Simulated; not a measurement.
# Atomic motion in the optical modes of CdBr₂

CdBr₂ in the trigonal space group R3̄m; a = 3.913 Å and c = 18.347 Å. Drawn is one of the zone-centre modes. The arrows give direction and relative size of each atom's displacement. Modes computed with LDA by linear response (a plane-wave cutoff of 420 eV and 9 × 9 × 9 k-points), at the computed lattice constants.

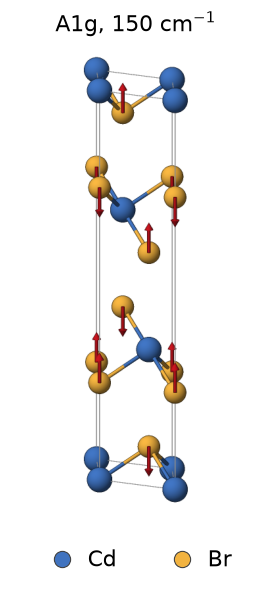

The A1g mode at 150 cm⁻¹: the Cd atom stays at rest and the Br atoms move. It absorbs no infrared light.

Measured cost: 3 min on 2 threads of Intel Xeon Platinum 8488C (Sapphire Rapids), shared host (DFPT phonons, LDA, CdBr2, 3 atoms, k-mesh 9×9×9, cutoff 420 eV).
